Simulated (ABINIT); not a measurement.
# CaF2 (Fluorite): G0W0 in ABINIT against the screening cutoff in the self-energy

Aim: move the screening cutoff in the self-energy of a G0W0 run on CaF2 (Fluorite) over a wide range.

Method: PBE and many-body steps on it, plane waves, in ABINIT 10.8.3.

**1. The structure**

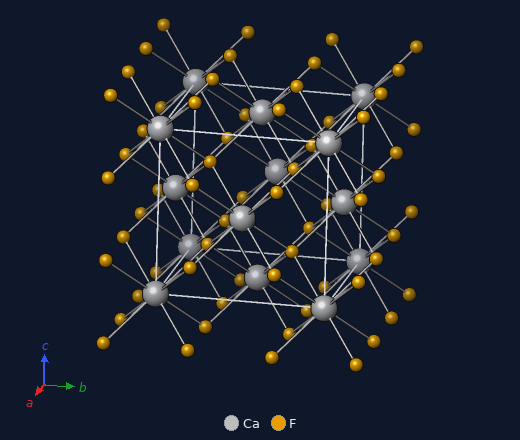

The cell as given, slightly off an axis (calcium light grey, fluorine orange). This picture shows the conventional cell, with its axes. Some periodic images of atoms are drawn too.

As a file:

```cif
data_structure
_symmetry_space_group_name_H-M 'Fm-3m'
_symmetry_Int_Tables_number 225
_cell_length_a 5.4620
_cell_length_b 5.4620
_cell_length_c 5.4620
_cell_angle_alpha 90.000
_cell_angle_beta 90.000
_cell_angle_gamma 90.000
_cell_volume 162.95
loop_
_atom_site_label
_atom_site_type_symbol
_atom_site_symmetry_multiplicity
_atom_site_Wyckoff_symbol
_atom_site_fract_x
_atom_site_fract_y
_atom_site_fract_z
_atom_site_occupancy
Ca1 Ca 4 a 0.00000 0.00000 0.00000 1
F1 F 8 c 0.25000 0.75000 0.75000 1
```

The cell and positions come from the Crystallography Open Database and are kept as given unless a step says otherwise.

**2. Screening, 4×4×4 mesh, 273 bands, screening to 272.1 eV**

This step: ABINIT 10.8.3; RPA screening on PBE, plane waves, norm-conserving pseudopotentials.

The RPA dielectric matrix is built and inverted for each q.

Contents of run.abi:

```
acell 3*1.0 Angstrom
rprim 
  0.000000000000 2.731000000000 2.731000000000
  2.731000000000 0.000000000000 2.731000000000
  2.731000000000 2.731000000000 -0.000000000000
ntypat 2
znucl 20 9
natom 3
typat 1 2 2
xred 
  0.000000000000 0.000000000000 0.000000000000
  0.250000000000 0.250000000000 0.250000000000
  0.750000000000 0.750000000000 0.750000000000
pp_dirpath "pseudos"
pseudos "Ca.upf, F.upf"
ecut 36
ngkpt 4 4 4
nshiftk 1
shiftk 0 0 0
kptopt 1
chksymbreak 0
istwfk *1
occopt 1
irdwfk 1
optdriver 3
nband 273
ecuteps 10
inclvkb 2
awtr 1
symchi 1
indata_prefix "in"
outdata_prefix "out"
tmpdata_prefix "tmp"
```

Command:

```
$ OMP_NUM_THREADS=1 mpirun -n 8 abinit run.abi > log
```

Log:

```text
.Version 10.8.3 of ABINIT. v10.8.2 released Aug 2026.

 Symmetries : space group Fm -3 m (#225); Bravais cF (face-center cubic)
[... echo of the input left out ...]
== DATASET  1 ==================================================================
-   mpi_nproc: 8, omp_nthreads: 1 (-1 if OMP is not activated)

--- !DatasetInfo
iteration_state: {dtset: 1, }
dimensions: {natom: 3, nkpt: 8, mband: 273, nsppol: 1, nspinor: 1, nspden: 1, mpw: 2874, }
cutoff_energies: {ecut:  36.0, pawecutdg:  -1.0, }
electrons: {nelect:   2.40000000E+01, charge:   0.00000000E+00, occopt:   1.00000000E+00, tsmear:   1.00000000E-02, }

 SCREENING: Calculation of the susceptibility and dielectric matrices

 Based on a program developped by R.W. Godby, V. Olevano, G. Onida, and L. Reining.
 Incorporated in ABINIT by V. Olevano, G.-M. Rignanese, and M. Torrent.
.Using double precision arithmetic ; gwpc =  8

[... cell and pseudopotentials left out ...]
--------------------------------------------------------------------------------

 ==== K-mesh for the wavefunctions ====
 Number of points in the irreducible wedge :     8
[... list of points left out ...]
 Together with 48 symmetry operations and time-reversal symmetry
 yields    64 points in the full Brillouin Zone.

 ==== Q-mesh for the screening function ====
 Number of points in the irreducible wedge :     8
[... list of points left out ...]
 Together with 48 symmetry operations and time-reversal symmetry
 yields    64 points in the full Brillouin Zone.

 setmesh: FFT mesh size selected  =    30x   30x   30
          total number of points  =        27000

 vcoul_init : cutoff-mode = AUXILIARY_FUNCTION
 q-points for optical limit:   1
     1)      0.000010    0.000020    0.000030

- screening: taking advantage of time-reversal symmetry
- Maximum band index for partially occupied states nbvw = 12
- Remaining bands to be divided among processors   nbcw = 261
- Number of bands treated by each node ~32

 Number of electrons calculated from density =   24.0000; Expected =   24.0000
 average of density, n =  0.087301
 r_s =    1.3984
 omega_plasma =   28.5013 [eV]

 calculating chi0 at frequencies [eV] :
  1    0.000000E+00    0.000000E+00
  2    0.000000E+00    2.850135E+01

--------------------------------------------------------------------------------
  q-point number  1        q = ( 0.000000, 0.000000, 0.000000) [r.l.u.]
--------------------------------------------------------------------------------
[... chi0 elements left out ...]
 For q-point:  0.000010 0.000020 0.000030
  dielectric constant =   2.1769
  dielectric constant without local fields =   2.3659

  Average fulfillment of the sum rule on Im[epsilon] for q-point    1 :     83.00  [%]
[... wings left out ...]
  q-point number  2        q = ( 0.250000, 0.000000, 0.000000) [r.l.u.]
--------------------------------------------------------------------------------
[... chi0 elements left out ...]
  Average fulfillment of the sum rule on Im[epsilon] for q-point    2 :     87.44  [%]

 [... 6 further q-points ...]
```

The job ended after 53 s (8 MPI ranks of Arm Neoverse V2, shared host; peak memory 2.1 GiB; 7 min of CPU time).

This step gave:

```yaml
eps_infinity_with_local_fields_on_this_mesh_along_the_program_s_q_direction: 2.177
the_same_without_local_fields: 2.366
plasma_frequency: 28.50 eV
plane_waves_in_the_screening_matrix: 411
```

Local fields lower ε∞ by 8 %. On a Γ-centred mesh this coarse the value itself is usually too large, while a short band sum pulls it down.

**3. 1 Ha**

This step: G0W0 on PBE, plane waves, norm-conserving pseudopotentials.

run.abi: that of step 2 with these lines changed.

```diff
@@ -24,8 +24,17 @@
 irdwfk 1
-optdriver 3
+optdriver 4
 nband 273
-ecuteps 10
-inclvkb 2
-awtr 1
-symchi 1
+gwcalctyp 0
+ecutsigx 36
+symsigma 1
+nkptgw 2
+kptgw 
+  0.5000000000 0.5000000000 0.0000000000
+  0.0000000000 0.0000000000 0.0000000000
+bdgw 
+  10 14
+  10 15
+ecuteps 1
+irdscr 1
+ppmodel 1
 indata_prefix "in"
```

Log:

```text
.Version 10.8.3 of ABINIT. v10.8.2 released Aug 2026.

 Symmetries : space group Fm -3 m (#225); Bravais cF (face-center cubic)
[... echo of the input left out ...]
== DATASET  1 ==================================================================
-   mpi_nproc: 8, omp_nthreads: 1 (-1 if OMP is not activated)

--- !DatasetInfo
iteration_state: {dtset: 1, }
dimensions: {natom: 3, nkpt: 8, mband: 273, nsppol: 1, nspinor: 1, nspden: 1, mpw: 2874, }
cutoff_energies: {ecut:  36.0, pawecutdg:  -1.0, }
electrons: {nelect:   2.40000000E+01, charge:   0.00000000E+00, occopt:   1.00000000E+00, tsmear:   1.00000000E-02, }

 SIGMA: Calculation of the GW corrections

 Based on a program developped by R.W. Godby, V. Olevano, G. Onida, and L. Reining.
 Incorporated in ABINIT by V. Olevano, G.-M. Rignanese, and M. Torrent.
.Using double precision arithmetic ; gwpc =  8

[... cell and pseudopotentials left out ...]
--------------------------------------------------------------------------------

 ==== K-mesh for the wavefunctions ====
 Number of points in the irreducible wedge :     8
[... list of points left out ...]
 Together with 48 symmetry operations and time-reversal symmetry
 yields    64 points in the full Brillouin Zone.

 ==== Q-mesh for screening function ====
 Number of points in the irreducible wedge :     8
[... list of points left out ...]
 Together with 48 symmetry operations and time-reversal symmetry
 yields    64 points in the full Brillouin Zone.

 vcoul_init : cutoff-mode = AUXILIARY_FUNCTION
 q-points for optical limit:   1
     1)      0.000010    0.000020    0.000030
 setmesh: FFT mesh size selected  =    40x   40x   40
          total number of points  =        64000

 Number of electrons calculated from density =   24.0000; Expected =   24.0000
 average of density, n =  0.087301
 r_s =    1.3984
 omega_plasma =   28.5013 [eV]

 === KS Band Gaps ===
  >>>> For spin  1
   Minimum direct gap =   7.5850 [eV], located at k-point      :   0.0000  0.0000  0.0000
   Fundamental gap    =   7.3322 [eV], Top of valence bands at :   0.5000  0.5000  0.0000
                                       Bottom of conduction at :   0.0000  0.0000  0.0000
 SIGMA fundamental parameters:
 PLASMON POLE MODEL  1
 number of plane-waves for SigmaX                 2741
 number of plane-waves for SigmaC and W             15
 number of plane-waves for wavefunctions          2741
 number of bands                                   273
 number of independent spin polarizations            1
 number of spinorial components                      1
 number of k-points in IBZ                           8
 number of q-points in IBZ                           8
 number of symmetry operations                      48
 number of k-points in BZ                           64
 number of q-points in BZ                           64
 number of frequencies for dSigma/dE                 9
 frequency step for dSigma/dE [eV]                0.25
 number of omega for Sigma on real axis              0
 max omega for Sigma on real axis  [eV]           0.00
 zcut for avoiding poles [eV]                     0.10

 EPSILON^-1 parameters (SCR file):
 dimension of the eps^-1 matrix on file            411
 dimension of the eps^-1 matrix used                15
 number of plane-waves for wavefunctions          2741
 number of bands                                   273
 number of q-points in IBZ                           8
 number of frequencies                               2
 number of real frequencies                          1
 number of imag frequencies                          1

 matrix elements of self-energy operator (all in [eV])

 Perturbative Calculation

--- !SelfEnergy_ee
iteration_state: {dtset: 1, }
kpoint     : [   0.500,    0.500,    0.000, ]
spin       : 1
KS_gap     :    8.145
QP_gap     :   14.061
Delta_QP_KS:    5.917
data: !SigmaeeData |
     Band     E0 <VxcDFT>   SigX SigC(E0)      Z dSigC/dE  Sig(E)    E-E0       E
       10   0.851 -22.573 -30.056   3.398   0.875  -0.143 -26.148  -3.575  -2.724
       11   0.851 -22.573 -30.056   3.398   0.875  -0.143 -26.148  -3.575  -2.724
       12   1.210 -23.182 -30.691   3.419   0.876  -0.141 -26.766  -3.584  -2.375
       13   9.354 -13.312  -7.380  -3.316   0.892  -0.122 -10.979   2.333  11.687
       14  10.751 -15.901  -8.397  -3.544   0.888  -0.126 -12.383   3.519  14.269

--- !SelfEnergy_ee
iteration_state: {dtset: 1, }
kpoint     : [   0.000,    0.000,    0.000, ]
spin       : 1
KS_gap     :    7.585
QP_gap     :   12.027
Delta_QP_KS:    4.442
data: !SigmaeeData |
     Band     E0 <VxcDFT>   SigX SigC(E0)      Z dSigC/dE  Sig(E)    E-E0       E
       10   0.957 -22.744 -30.279   3.412   0.876  -0.142 -26.356  -3.612  -2.655
       11   0.957 -22.744 -30.279   3.412   0.876  -0.142 -26.356  -3.612  -2.655
       12   0.957 -22.744 -30.279   3.412   0.876  -0.142 -26.356  -3.612  -2.655
       13   8.542  -9.286  -5.096  -3.266   0.899  -0.112  -8.455   0.830   9.372
       14  10.399 -14.763  -7.258  -3.639   0.887  -0.127 -11.332   3.431  13.831
       15  10.399 -14.763  -7.258  -3.639   0.887  -0.127 -11.332   3.431  13.831

== END DATASET(S) ==============================================================
================================================================================

 -outvars: echo values of variables after computation  --------
           etotal      0.0000000000E+00
            nband         273
             nkpt           8
          spgroup         225
 [... the other variables as echoed above ...]

 Calculation completed.
```

The job ended after 2.8 s (8 MPI ranks; peak memory 0.16 GiB; 22 s of CPU time).

Numbers from this step:

| Quantity | Value |
| --- | --- |
| G0W0 gap on the points computed | 11.75 eV |
| starting gap on the mesh | 7.332 eV |
| k of the valence top | 0.5, 0.5, 0 |
| k of the conduction bottom | 0, 0, 0 |
| Z at the valence top | 0.876 |
| Z at the conduction bottom | 0.899 |
| least direct G0W0 gap on the computed points | 12.03 eV |

**4. 2 Ha**

run.abi: that of step 3 with these lines changed.

```diff
@@ -36,3 +36,3 @@
   10 15
-ecuteps 1
+ecuteps 2
 irdscr 1
```

Log:

```text
.Version 10.8.3 of ABINIT. v10.8.2 released Aug 2026.

 Symmetries : space group Fm -3 m (#225); Bravais cF (face-center cubic)
[... echo of the input left out ...]
== DATASET  1 ==================================================================
-   mpi_nproc: 8, omp_nthreads: 1 (-1 if OMP is not activated)

--- !DatasetInfo
iteration_state: {dtset: 1, }
dimensions: {natom: 3, nkpt: 8, mband: 273, nsppol: 1, nspinor: 1, nspden: 1, mpw: 2874, }
cutoff_energies: {ecut:  36.0, pawecutdg:  -1.0, }
electrons: {nelect:   2.40000000E+01, charge:   0.00000000E+00, occopt:   1.00000000E+00, tsmear:   1.00000000E-02, }

 SIGMA: Calculation of the GW corrections

 Based on a program developped by R.W. Godby, V. Olevano, G. Onida, and L. Reining.
 Incorporated in ABINIT by V. Olevano, G.-M. Rignanese, and M. Torrent.
.Using double precision arithmetic ; gwpc =  8

[... cell and pseudopotentials left out ...]
--------------------------------------------------------------------------------

 ==== K-mesh for the wavefunctions ====
 Number of points in the irreducible wedge :     8
[... list of points left out ...]
 Together with 48 symmetry operations and time-reversal symmetry
 yields    64 points in the full Brillouin Zone.

 ==== Q-mesh for screening function ====
 Number of points in the irreducible wedge :     8
[... list of points left out ...]
 Together with 48 symmetry operations and time-reversal symmetry
 yields    64 points in the full Brillouin Zone.

 vcoul_init : cutoff-mode = AUXILIARY_FUNCTION
 q-points for optical limit:   1
     1)      0.000010    0.000020    0.000030
 setmesh: FFT mesh size selected  =    40x   40x   40
          total number of points  =        64000

 Number of electrons calculated from density =   24.0000; Expected =   24.0000
[...]
number of omega for Sigma on real axis              0
 max omega for Sigma on real axis  [eV]           0.00
 zcut for avoiding poles [eV]                     0.10

 EPSILON^-1 parameters (SCR file):
 dimension of the eps^-1 matrix on file            411
 dimension of the eps^-1 matrix used                27
 number of plane-waves for wavefunctions          2741
 number of bands                                   273
 number of q-points in IBZ                           8
 number of frequencies                               2
 number of real frequencies                          1
 number of imag frequencies                          1

 matrix elements of self-energy operator (all in [eV])

 Perturbative Calculation

--- !SelfEnergy_ee
iteration_state: {dtset: 1, }
kpoint     : [   0.500,    0.500,    0.000, ]
spin       : 1
KS_gap     :    8.145
QP_gap     :   13.574
Delta_QP_KS:    5.430
data: !SigmaeeData |
     Band     E0 <VxcDFT>   SigX SigC(E0)      Z dSigC/dE  Sig(E)    E-E0       E
       10   0.851 -22.573 -30.056   3.813   0.860  -0.162 -25.730  -3.157  -2.306
       11   0.851 -22.573 -30.056   3.813   0.860  -0.162 -25.730  -3.157  -2.306
       12   1.210 -23.182 -30.691   3.862   0.861  -0.161 -26.322  -3.140  -1.931
[...]
--- !SelfEnergy_ee
iteration_state: {dtset: 1, }
kpoint     : [   0.000,    0.000,    0.000, ]
spin       : 1
KS_gap     :    7.585
QP_gap     :   11.529
Delta_QP_KS:    3.944
data: !SigmaeeData |
     Band     E0 <VxcDFT>   SigX SigC(E0)      Z dSigC/dE  Sig(E)    E-E0       E
[...]
14  10.399 -14.763  -7.258  -3.753   0.885  -0.130 -11.441   3.322  13.721
       15  10.399 -14.763  -7.258  -3.753   0.885  -0.130 -11.441   3.322  13.721

== END DATASET(S) ==============================================================
================================================================================

 -outvars: echo values of variables after computation  --------
           etotal      0.0000000000E+00
            nband         273
             nkpt           8
          spgroup         225
 [... the other variables as echoed above ...]

 Calculation completed.
```

Wall time 2.9 s (8 MPI ranks); peak memory 0.16 GiB.

This step gave:

| Property | Result |
| --- | --- |
| G0W0 gap on the points computed | 11.21 eV |
| starting gap on the mesh | 7.332 eV |
| k of the valence top | 0.5, 0.5, 0 |
| k of the conduction bottom | 0, 0, 0 |
| Z at the valence top | 0.861 |
| Z at the conduction bottom | 0.897 |
| least direct G0W0 gap on the computed points | 11.53 eV |

**5. 3.5 Ha**

The self-energy is evaluated for the states that the input lists, and the levels follow from it, in one-shot runs by the linearised quasiparticle equation.

run.abi: that of step 4 with these lines changed.

```diff
@@ -36,3 +36,3 @@
   10 15
-ecuteps 2
+ecuteps 3.5
 irdscr 1
```

Log:

```text
.Version 10.8.3 of ABINIT. v10.8.2 released Aug 2026.

 Symmetries : space group Fm -3 m (#225); Bravais cF (face-center cubic)
[... echo of the input left out ...]
== DATASET  1 ==================================================================
-   mpi_nproc: 8, omp_nthreads: 1 (-1 if OMP is not activated)

--- !DatasetInfo
iteration_state: {dtset: 1, }
dimensions: {natom: 3, nkpt: 8, mband: 273, nsppol: 1, nspinor: 1, nspden: 1, mpw: 2874, }
cutoff_energies: {ecut:  36.0, pawecutdg:  -1.0, }
[...]
Band     E0 <VxcDFT>   SigX SigC(E0)      Z dSigC/dE  Sig(E)    E-E0       E
[...]
14  10.399 -14.763  -7.258  -4.054   0.879  -0.137 -11.728   3.034  13.434
       15  10.399 -14.763  -7.258  -4.054   0.879  -0.137 -11.728   3.034  13.434

== END DATASET(S) ==============================================================
================================================================================

 -outvars: echo values of variables after computation  --------
           etotal      0.0000000000E+00
            nband         273
             nkpt           8
          spgroup         225
 [... the other variables as echoed above ...]

 Calculation completed.
```

The job ended after 3.3 s (8 MPI ranks; peak memory 1.3 GiB; 25 s of CPU time).

This step gave:

| Quantity | Value |
| --- | --- |
| G0W0 gap on the points computed | 10.56 eV |
| starting gap on the mesh | 7.332 eV |
| k of the valence top | 0.5, 0.5, 0 |
| k of the conduction bottom | 0, 0, 0 |
| least direct G0W0 gap on the computed points | 10.87 eV |

The gap on the mesh goes from 7.33 eV to 10.56 eV, a correction of +3.23 eV.

(Continued in part 2 of 2.)

[Paths, hosts, dates, memory and timing lines, banners, echoed tables and standing remarks are left out of the program output.]

[Logs are printed without paths, hosts, clocks, repeated set-up lines and the standing remarks that a program may print on its own settings, such as how far it seeks lower states.]

[Runs of the session that timed out or met a known fault of the program may be left out.]

[Hosts, paths, dates, database ids (printed as entryN), source tags and the programs' standing remarks are cut or masked in the printed files.]

[G0W0 gaps are taken among the corrected bands and points alone; a level outside them can change the order at an edge.]

[Where the unnamed code stands beside ABINIT at settings called matched, ABINIT's density can come from a denser mesh and the files from another edition; pairs whose starting gaps differed by over 0.03 eV were left out, so agreement reads better than it is.]
